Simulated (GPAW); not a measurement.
**How the plane-wave cutoff moves the magnetism of TbN**

Two starts of TbN are run at each rung of the plane-wave cutoff. Which rung is enough?

Main program and level: GPAW 26.7.0; PBE with U = 3.6 eV on Tb f; plane waves with GPAW's PAW setups, scalar-relativistic.

### Step 1. The structure

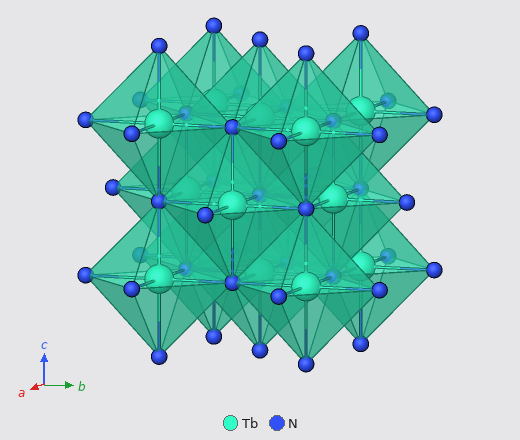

Start, viewed slightly off an axis; terbium teal, nitrogen blue. This picture shows the conventional cell, with its axes. Some periodic images of atoms are drawn too.

Coordinates:

```cif
data_structure
_symmetry_space_group_name_H-M 'P 1'
_symmetry_Int_Tables_number 1
_cell_length_a 3.4882
_cell_length_b 3.4882
_cell_length_c 3.4882
_cell_angle_alpha 60.000
_cell_angle_beta 60.000
_cell_angle_gamma 60.000
_cell_volume 30.01
loop_
_atom_site_label
_atom_site_type_symbol
_atom_site_fract_x
_atom_site_fract_y
_atom_site_fract_z
_atom_site_occupancy
Tb1 Tb 0.00000 0.00000 0.00000 1
N2 N 0.50000 0.50000 0.50000 1
```

### Step 2. Rung 1 (250 eV), start ferro +

The ladder starts at a low cutoff and climbs, to see from where on the results stand still.

order1.py

```python
import json
import numpy as np
from ase import Atoms
from ase.parallel import paropen, parprint
from gpaw import GPAW

atoms = Atoms(['Tb', 'N'],
    cell=[[0.0, 2.4665, 2.4665],
         [2.4665, 0.0, 2.4665],
         [2.4665, 2.4665, 0.0]],
    scaled_positions=[[0.0, 0.0, 0.0],
         [0.5, 0.5, 0.5]],
    pbc=True,
    magmoms=[6.0, 0.0])
atoms.calc = GPAW(mode={'name': 'pw', 'ecut': 250},
    xc='PBE',
    kpts={'size': (8, 8, 8), 'gamma': True},
    occupations={'name': 'fermi-dirac', 'width': 0.02},
    convergence={'density': 1e-05, 'energy': 1e-05},
    maxiter=200,
    setups={'Tb': ':f,3.6'},
    symmetry={'tolerance': 1e-4},
    txt='order1.txt')
e = atoms.get_potential_energy(force_consistent=True)
res = {'free_energy': e, 'energy_sigma0': atoms.get_potential_energy(), 'fermi_energy': atoms.calc.get_fermi_level()}
res['moments'] = atoms.get_magnetic_moments().tolist()
res['total'] = atoms.get_magnetic_moment()
parprint('site moments (muB):', np.round(res['moments'], 3))
parprint(f"total moment: {res['total']:.3f} muB")
parprint(f'free energy: {e:.6f} eV')
atoms.calc.write('order1.gpw')
with paropen('results.json', 'w') as f:
    json.dump(res, f)
```

Command:

```sh
OMP_NUM_THREADS=1 python3 order1.py > order1.log
```

Numbers of over 12 decimals in the logs are rounded to 6 here.

Output:

```text
site moments (muB): [ 5.943 -0.029]
total moment: 6.000 muB
free energy: -10.326669 eV

--- order1.txt ---
Input parameters:
  mode=PW(ecut=250),
  convergence={'density': 1e-05, 'energy': 1e-05},
  kpts=MonkhorstPack(size=(8, 8, 8), gamma=True),
  maxiter=200,
  occupations=Occupations(name='fermi-dirac', width=0.02),
  setups={'Tb': ':f,3.6'},
  symmetry=Symmetry(tolerance=0.0001),
  xc=XC(name='PBE')

Diagonalizing LCAO Hamiltonian
Converting LCAO to pw mode

               N

       Tb

Atoms  # Å, Bohr magnetons
|   | symbol |        x |        y |        z |    initial magnetic moments |
|---|--------|----------|----------|----------|-----------------------------|
| 0 |     Tb | 0.000000 | 0.000000 | 0.000000 | ( 0.0000,  0.0000,  6.0000) |
| 1 |      N | 2.466500 | 2.466500 | 2.466500 | ( 0.0000,  0.0000,  0.0000) |

Unit cell  # Å
| periodic |        x |        y |        z |  lengths |    angles |
|----------|----------|----------|----------|----------|-----------|
|      yes | 0.000000 | 2.466500 | 2.466500 | 3.488158 | 60.000000 |
|      yes | 2.466500 | 0.000000 | 2.466500 | 3.488158 | 60.000000 |
|      yes | 2.466500 | 2.466500 | 0.000000 | 3.488158 | 60.000000 |

Number of symmetries: 48

BZ-sampling:
  Number of BZ points: 512
  Number of IBZ points: 29

  Monkhorst-Pack size: [8, 8, 8]
  Monkhorst-Pack shift: [0.0625, 0.0625, 0.0625]

Plane wave coefficients: 290
Cutoff: 250.0 eV

Spin-components: 2 (collinear spins)
Bands:           22
Projectors:      13
Spin-degeneracy: 1
Datatype:        complex128

Parallelization:
  kpt:    1
  domain: 1
  band:   1

Density:
  Valence electrons: 24.0
  Components: 2
  Grid points: [14 14 14]
  Charge: 0.0  # |e|

Potential:
  Grid points: [14 14 14]

[... setups left out ...]
Reference energy: -320096.968121  # eV

eigensolver:
  PPCG
  Converge bands: occupied
  niter=2

density mixing:
  MSR1-Mixer
  Pratt-step length: 0.05
  Maximum mixing coefficient: 0.75
  Old densities: 10
  SVD Regularization: 0.005
  Good broyden scale: 1.0
  Trust region scale: 1.0
  Backstep threshold: 4.0
  History deletion threshold: 6.0
  Fourier metric: weight=20.0, sigma=0.015

occupation numbers:
  Fermi-Dirac:
    width: 0.0200  # eV

poisson solver:
  ecut: 2000.0  # eV

xc functional:
  name: PBE with 2 nearest neighbor stencil

convergence criteria:
- Maximum integral of absolute [dens]ity change: 1e-05 electrons / valence electron
- Maximum [total energy] change in last 3 cyles: 1e-05 eV / valence electron
- Maximum integral of absolute [eigenst]ate change: 4e-08 eV^2 / valence electron
maximum number of iterations: 200

SCF iterations
|iter     |      energy | eigst |  dens |  magmom |
|---------|-------------|-------|-------|---------|
|iter:   1|       0s |   -9.437319 | -0.45 |       |  +5.8330|
|iter:   2|       2s |   -9.402751 | -3.18 | -0.93 |  +5.8432|
|iter:   3|       4s |  -19.326963 | -1.12 | -0.95 |  +6.3338|
|iter:   4|       6s |   -9.843741 | -1.00 | -0.21 |  +6.0529|
|iter:   5|       8s |  -10.093836 | -3.29 | -1.44 |  +6.0807|
|iter:   6|      10s |  -10.255710 | -3.70 | -2.01 |  +6.0543|
|iter:   7|      12s |  -10.315993 | -3.86 | -2.17 |  +6.0415|
|iter:   8|      14s |  -10.326410 | -4.23 | -2.31 |  +6.0242|
|iter:   9|      16s |  -10.327565 | -4.88 | -2.44 |  +6.0236|
|iter:  10|      18s |  -10.323890 | -4.37 | -2.58 |  +6.0100|
|iter:  11|      20s |  -10.326312 | -5.27 | -2.90 |  +6.0090|
|iter:  12|      22s |  -10.326518 | -5.75 | -3.14 |  +6.0022|
|iter:  13|      24s |  -10.326515c| -6.60 | -3.59 |  +6.0001|
|iter:  14|      26s |  -10.326515c| -7.39 | -4.00 |  +6.0000|
|iter:  15|      28s |  -10.326515c| -8.49c| -4.40 |  +5.9998|
|iter:  16|      29s |  -10.326515c| -7.88c| -4.80 |  +5.9998|
|iter:  17|      31s |  -10.326515c| -8.53c| -5.78c|  +5.9999|

Converged in 17 steps
Energy contributions relative to reference atoms: (reference = -320096.968121)

Energy contributions:
  Kinetic:         -83.627984
  Coulomb:          80.048838
  Zero:              2.623768
  External:          0.000000
  Xc:               -9.370984
  Entropy:          -0.000307
  Spinorbit:         0.000000
  ----------------------------
  Free energy:     -10.326669
  Extrapolated:    -10.326515

dipole moment: (-26.948680, -26.948680, -26.948680)  # |e|*Ang

Total magnetic moment: (0.000000, 0.000000, 5.999865)

Local magnetic moments
|        x |        y |         z |
|----------|----------|-----------|
| 0.000000 | 0.000000 |  5.943280 |  # Tb   0
| 0.000000 | 0.000000 | -0.029255 |  # N    1

Fermi level: 10.752
Eigenvalues  # (at kpt = [0.000, 0.000, 0.000])
| band index |      eig [eV] | occ [0-1] |      eig [eV] | occ [0-1] |
|------------|---------------|-----------|---------------|-----------|
|          0 |       -34.378 |     1.000 |       -31.715 |     1.000 |
|        ... |               |           |               |           |
|          3 |       -10.447 |     1.000 |        -8.492 |     1.000 |
|          4 |        -4.232 |     1.000 |        -4.251 |     1.000 |
|          5 |         4.959 |     1.000 |         9.902 |     1.000 |
|          6 |         4.959 |     1.000 |        10.198 |     1.000 |
|          7 |         4.959 |     1.000 |        10.199 |     1.000 |
|          8 |         5.339 |     1.000 |        10.199 |     1.000 |
|          9 |         5.339 |     1.000 |        13.596 |     0.000 |
|         10 |         5.339 |     1.000 |        13.596 |     0.000 |
|         11 |         6.168 |     1.000 |        13.596 |     0.000 |
|         12 |        10.946 |     0.000 |        13.756 |     0.000 |
|         13 |        10.947 |     0.000 |        14.040 |     0.000 |
|         14 |        10.947 |     0.000 |        14.040 |     0.000 |
|         15 |        13.375 |     0.000 |        14.040 |     0.000 |
|         16 |        13.460 |     0.000 |        14.462 |     0.000 |
|         17 |        13.460 |     0.000 |        14.462 |     0.000 |
|        ... |               |           |               |           |
|         21 |        21.586 |     0.000 |        22.035 |     0.000 |

No gap
No difference between direct/indirect transitions
```

Run time: 37 s. Hardware: 1 MPI rank of Arm Neoverse N1, shared host; peak memory 0.15 GiB.

Spin moment in the augmentation sphere by atom:

```
atom  spin moment in the augmentation sphere (μB)
 Tb1                                         5.94
  N2                                        -0.03
```

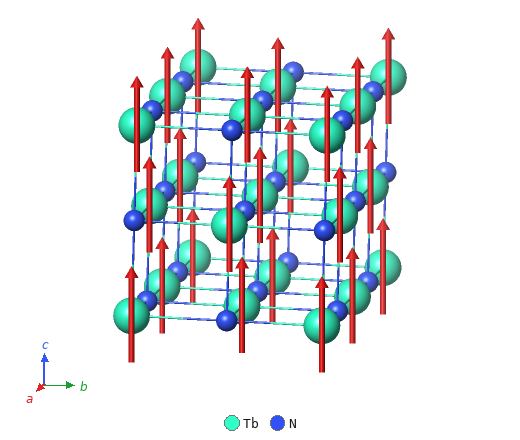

Spin moment in the augmentation sphere as arrows, the longest 5.94 μB. Up and down stand for the sign. Arrows give size and sign along the axis of quantisation, drawn up and down the page. 2×1×1 conventional cells are drawn. Some periodic images of atoms are drawn too.

This step gave:

- magnetization: 6.000 μB
- final state: ferromagnetic

After 17 cycles the largest moment stands at 5.94 μB.

### Step 3. Rung 1 (250 eV), start antiferro q=(0,1/2,1/2) +-

The second start gives the energy difference between the two end states, the quantity that is followed up the ladder. Its q is in fractions of the reciprocal vectors of the first run's cell.

order2.py is the script of step 2 with these lines changed:

```diff
@@ -6,13 +6,15 @@
 
-atoms = Atoms(['Tb', 'N'],
+atoms = Atoms(['Tb', 'Tb', 'N', 'N'],
     cell=[[0.0, 2.4665, 2.4665],
-         [2.4665, 0.0, 2.4665],
-         [2.4665, 2.4665, 0.0]],
+         [4.933, 0.0, 4.933],
+         [4.933, 2.4665, 2.4665]],
     scaled_positions=[[0.0, 0.0, 0.0],
+         [0.0, 0.5, 0.0],
+         [0.5, 0.0, 0.5],
          [0.5, 0.5, 0.5]],
     pbc=True,
-    magmoms=[6.0, 0.0])
+    magmoms=[6.0, -6.0, 0.0, 0.0])
 atoms.calc = GPAW(mode={'name': 'pw', 'ecut': 250},
     xc='PBE',
-    kpts={'size': (8, 8, 8), 'gamma': True},
+    kpts={'size': (8, 4, 8), 'gamma': True},
     occupations={'name': 'fermi-dirac', 'width': 0.02},
@@ -22,3 +24,3 @@
     symmetry={'tolerance': 1e-4},
-    txt='order1.txt')
+    txt='order2.txt')
 e = atoms.get_potential_energy(force_consistent=True)
@@ -30,3 +32,3 @@
 parprint(f'free energy: {e:.6f} eV')
-atoms.calc.write('order1.gpw')
+atoms.calc.write('order2.gpw')
 with paropen('results.json', 'w') as f:
```

Command:

```sh
OMP_NUM_THREADS=1 python3 order2.py > order2.log
```

Output:

```text
UserWarning: The angles between your unit-cell vectors are 30.0, 54.7 and 60.0 degrees.  Results may be wrong!  Please Niggli-reduce your unit-cell so that the angles are closer to 90 degrees:

  from ase.build import niggli_reduce
  niggli_reduce(atoms)

UserWarning: Initial realspace grid (14,27,24) inconsistent with symmetries.
UserWarning: Using symmetrized grid: (27,27,27).

site moments (muB): [ 5.928 -5.928  0.01  -0.01 ]
total moment: 0.000 muB
free energy: -20.642101 eV

--- order2.txt ---
Input parameters:
  mode=PW(ecut=250),
  convergence={'density': 1e-05, 'energy': 1e-05},
  kpts=MonkhorstPack(size=(8, 4, 8), gamma=True),
  maxiter=200,
  occupations=Occupations(name='fermi-dirac', width=0.02),
  setups={'Tb': ':f,3.6'},
  symmetry=Symmetry(tolerance=0.0001),
  xc=XC(name='PBE')

Diagonalizing LCAO Hamiltonian
Converting LCAO to pw mode

                     N

               N
             Tb

       Tb

Atoms  # Å, Bohr magnetons
|   | symbol |        x |        y |        z |    initial magnetic moments |
|---|--------|----------|----------|----------|-----------------------------|
| 0 |     Tb | 0.000000 | 0.000000 | 0.000000 | ( 0.0000,  0.0000,  6.0000) |
| 1 |     Tb | 2.466500 | 0.000000 | 2.466500 | ( 0.0000,  0.0000, -6.0000) |
| 2 |      N | 2.466500 | 2.466500 | 2.466500 | ( 0.0000,  0.0000,  0.0000) |
| 3 |      N | 4.933000 | 2.466500 | 4.933000 | ( 0.0000,  0.0000,  0.0000) |

Number of symmetries: 4

BZ-sampling:
  Number of BZ points: 256
  Number of IBZ points: 78

  Monkhorst-Pack size: [8, 4, 8]
  Monkhorst-Pack shift: [0.0625, 0.125, 0.0625]

Plane wave coefficients: 580
[...]
|iter:  19|     635s |  -20.641904c| -8.49c| -5.55c|  +0.0000|

Converged in 19 steps
Energy contributions relative to reference atoms: (reference = -640193.936242)

Energy contributions:
  Kinetic:        -166.636079
  Coulomb:         159.528252
  Zero:              5.241987
  External:          0.000000
  Xc:              -18.775867
  Entropy:          -0.000394
  Spinorbit:         0.000000
  ----------------------------
  Free energy:     -20.642101
  Extrapolated:    -20.641904

dipole moment: (-93.385718, -53.893425, -93.385718)  # |e|*Ang

Total magnetic moment: (0.000000, 0.000000, 0.000001)

Local magnetic moments
|        x |        y |         z |
|----------|----------|-----------|
| 0.000000 | 0.000000 |  5.928075 |  # Tb   0
| 0.000000 | 0.000000 | -5.928073 |  # Tb   1
| 0.000000 | 0.000000 |  0.010284 |  # N    2
| 0.000000 | 0.000000 | -0.010288 |  # N    3

Fermi level: 10.645
Eigenvalues  # (at kpt = [0.000, 0.000, 0.000])
| band index |      eig [eV] | occ [0-1] |      eig [eV] | occ [0-1] |
|------------|---------------|-----------|---------------|-----------|
|          0 |       -34.315 |     1.000 |       -34.315 |     1.000 |
|        ... |               |           |               |           |
|         15 |         5.327 |     1.000 |         5.326 |     1.000 |
|         16 |         6.246 |     1.000 |         6.246 |     1.000 |
|         17 |         9.650 |     1.000 |         9.650 |     1.000 |
|         18 |        10.045 |     1.000 |        10.045 |     1.000 |
[...]
|         28 |        13.654 |     0.000 |        13.654 |     0.000 |
|         29 |        13.730 |     0.000 |        13.741 |     0.000 |
|         30 |        13.733 |     0.000 |        13.763 |     0.000 |
|        ... |               |           |               |           |
|         32 |        14.320 |     0.000 |        14.320 |     0.000 |

No gap
No difference between direct/indirect transitions
```

Wall time 12 min (1 MPI rank); peak memory 0.27 GiB.

The program warns that the cell vectors are strongly skewed. A reduced cell would be the safer input.

Spin moment in the augmentation sphere by atom:

```
atom  spin moment in the augmentation sphere (μB)
 Tb1                                         5.93
 Tb2                                        -5.93
  N3                                         0.01
  N4                                        -0.01
```

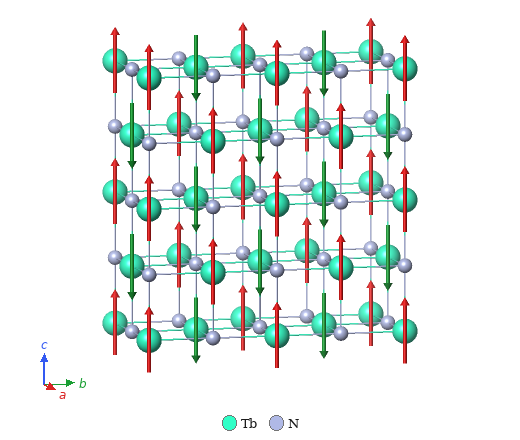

Spin moment in the augmentation sphere as arrows, the longest 5.93 μB. Up and down stand for the sign. Arrows give size and sign along the axis of quantisation, drawn up and down the page. The two directions have two colours. 1×2×2 conventional cells are drawn. Some periodic images of atoms are drawn too.

Numbers from this step:

```yaml
magnetization: 0 μB
final_state: antiferromagnetic
```

This start lies +5.6 meV a seeded atom from the first; its largest moment is 5.93 μB.

### Step 4. Rung 2 (325 eV), start ferro +

order1.py is the script of step 2 with these lines changed:

```diff
@@ -14,3 +14,3 @@
     magmoms=[6.0, 0.0])
-atoms.calc = GPAW(mode={'name': 'pw', 'ecut': 250},
+atoms.calc = GPAW(mode={'name': 'pw', 'ecut': 325},
     xc='PBE',
```

Command:

```sh
OMP_NUM_THREADS=1 python3 order1.py > order1.log
```

Output:

```text
site moments (muB): [ 5.937 -0.033]
total moment: 6.000 muB
free energy: -14.663733 eV

--- order1.txt ---
Input parameters:
  mode=PW(ecut=325),
  convergence={'density': 1e-05, 'energy': 1e-05},
  kpts=MonkhorstPack(size=(8, 8, 8), gamma=True),
  maxiter=200,
  occupations=Occupations(name='fermi-dirac', width=0.02),
  setups={'Tb': ':f,3.6'},
  symmetry=Symmetry(tolerance=0.0001),
  xc=XC(name='PBE')

[...]
|          6 |         4.860 |     1.000 |        10.030 |     1.000 |
[...]
|         15 |        13.385 |     0.000 |        14.047 |     0.000 |
|         16 |        13.385 |     0.000 |        14.376 |     0.000 |
|         17 |        13.385 |     0.000 |        14.377 |     0.000 |
|        ... |               |           |               |           |
|         21 |        21.519 |     0.000 |        21.952 |     0.000 |

No gap
No difference between direct/indirect transitions


[key lines of the parts left out:]
Free energy:     -14.663733
Converged in 12 steps
dipole moment: (-26.942567, -26.942567, -26.942567)  # |e|*Ang
Fermi level: 10.595
```

Elapsed: 30 s, on 1 MPI rank; peak memory 0.15 GiB.

Numbers from this step:

- magnetization: 6.000 μB
- final state: ferromagnetic
- largest moment: 5.937 μB

The largest moment moves by -0.01 μB from rung 1, at 0.80 times its CPU time.

### Step 5. Rung 2 (325 eV), start antiferro q=(0,1/2,1/2) +-

order2.py is the script of step 3 with these lines changed:

```diff
@@ -16,3 +16,3 @@
     magmoms=[6.0, -6.0, 0.0, 0.0])
-atoms.calc = GPAW(mode={'name': 'pw', 'ecut': 250},
+atoms.calc = GPAW(mode={'name': 'pw', 'ecut': 325},
     xc='PBE',
```

Command:

```sh
OMP_NUM_THREADS=1 python3 order2.py > order2.log
```

Output:

```text
UserWarning: The angles between your unit-cell vectors are 30.0, 54.7 and 60.0 degrees.  Results may be wrong!  Please Niggli-reduce your unit-cell so that the angles are closer to 90 degrees:

  from ase.build import niggli_reduce
  niggli_reduce(atoms)

UserWarning: Initial realspace grid (15,30,27) inconsistent with symmetries.
UserWarning: Using symmetrized grid: (30,30,30).

[...]
|         17 |         9.370 |     1.000 |         9.370 |     1.000 |
[...]
|         27 |        13.536 |     0.000 |        13.536 |     0.000 |
|         28 |        13.650 |     0.000 |        13.650 |     0.000 |
|         29 |        13.653 |     0.000 |        13.653 |     0.000 |
|        ... |               |           |               |           |
|         32 |        14.222 |     0.000 |        14.222 |     0.000 |

No gap
No difference between direct/indirect transitions


[key lines of the parts left out:]
Free energy:     -29.315633
Converged in 13 steps
dipole moment: (-93.258505, -53.881105, -93.258505)  # |e|*Ang
Fermi level: 10.528
```

The job ended after 9.7 min (1 MPI rank; peak memory 0.32 GiB).

Read from the output:

| Quantity | Value |
| --- | --- |
| magnetization | 0 μB |
| final state | antiferromagnetic |
| largest moment | 5.922 μB |

This start lies +5.9 meV a seeded atom from the first, a change of +0.3 meV since rung 1; its largest moment is 5.92 μB.

### Step 6. Rung 3 (400 eV), start ferro +

order1.py is the script of step 4 with these lines changed:

```diff
@@ -14,3 +14,3 @@
     magmoms=[6.0, 0.0])
-atoms.calc = GPAW(mode={'name': 'pw', 'ecut': 325},
+atoms.calc = GPAW(mode={'name': 'pw', 'ecut': 400},
     xc='PBE',
```

Command:

```sh
OMP_NUM_THREADS=1 python3 order1.py > order1.log
```

Output:

```text
site moments (muB): [ 5.941 -0.034]
total moment: 6.000 muB
free energy: -16.956849 eV

--- order1.txt ---
Input parameters:
  mode=PW(ecut=400),
  convergence={'density': 1e-05, 'energy': 1e-05},
  kpts=MonkhorstPack(size=(8, 8, 8), gamma=True),
  maxiter=200,
  occupations=Occupations(name='fermi-dirac', width=0.02),
  setups={'Tb': ':f,3.6'},
  symmetry=Symmetry(tolerance=0.0001),
  xc=XC(name='PBE')

[...]
|          6 |         4.710 |     1.000 |         9.970 |     1.000 |
[...]
|         15 |        13.335 |     0.000 |        14.188 |     0.000 |
|         16 |        13.335 |     0.000 |        14.218 |     0.000 |
|         17 |        13.335 |     0.000 |        14.218 |     0.000 |
|        ... |               |           |               |           |
|         21 |        21.448 |     0.000 |        21.886 |     0.000 |

No gap
No difference between direct/indirect transitions


[key lines of the parts left out:]
Free energy:     -16.956849
Converged in 13 steps
dipole moment: (-26.941807, -26.941807, -26.941807)  # |e|*Ang
Fermi level: 10.506
```

Run time: 53 s. Hardware: 1 MPI rank; peak memory 0.17 GiB.

This step gave:

```yaml
magnetization: 6.000 μB
final_state: ferromagnetic
largest_moment: 5.941 μB
```

The largest moment is that of rung 2, at 1.8 times its CPU time.

### Step 7. Rung 3 (400 eV), start antiferro q=(0,1/2,1/2) +-

order2.py is the script of step 5 with these lines changed:

```diff
@@ -16,3 +16,3 @@
     magmoms=[6.0, -6.0, 0.0, 0.0])
-atoms.calc = GPAW(mode={'name': 'pw', 'ecut': 325},
+atoms.calc = GPAW(mode={'name': 'pw', 'ecut': 400},
     xc='PBE',
```

Command:

```sh
OMP_NUM_THREADS=1 python3 order2.py > order2.log
```

Output:

```text
UserWarning: The angles between your unit-cell vectors are 30.0, 54.7 and 60.0 degrees.  Results may be wrong!  Please Niggli-reduce your unit-cell so that the angles are closer to 90 degrees:

  from ase.build import niggli_reduce
  niggli_reduce(atoms)

UserWarning: Initial realspace grid (18,35,28) inconsistent with symmetries.
UserWarning: Using symmetrized grid: (35,35,35).

[...]
|         29 |        13.603 |     0.000 |        13.603 |     0.000 |
|         30 |        13.891 |     0.000 |        13.636 |     0.000 |
|         31 |        14.070 |     0.000 |        13.891 |     0.000 |
|         32 |        14.070 |     0.000 |        14.070 |     0.000 |

Gap: 0.035 eV
Transition (v -> c):
  (s=1, k=0, n=23, [0.00, 0.00, 0.00]) -> (s=1, k=0, n=24, [0.00, 0.00, 0.00])
No difference between direct/indirect transitions


[key lines of the parts left out:]
Free energy:     -33.902930
Converged in 15 steps
dipole moment: (-93.176188, -53.878527, -93.176188)  # |e|*Ang
Fermi level: 10.462
```

It took 20 min on 1 MPI rank; peak memory 0.41 GiB.

Read from the output:

| Quantity | Value |
| --- | --- |
| magnetization | 0 μB |
| final state | antiferromagnetic |
| largest moment | 5.925 μB |

This start lies +5.4 meV a seeded atom from the first, a change of -0.5 meV since rung 2; its largest moment is 5.93 μB.

(Part 1 of 2 ends here.)

[Logs and program files are shortened in this print: banners, set-up blocks, solver, clock and traceback lines can be left out without a mark of their own.]

[Logs are printed without paths, hosts, clocks, repeated set-up lines and the standing remarks that a program may print on its own settings, such as how far it seeks lower states.]

[Hosts, paths, dates, database ids (printed as entryN), source tags and the programs' standing remarks are cut or masked in the printed files.]

[Where a cell is said to come from a database of computed structures, the database is the Materials Project.]
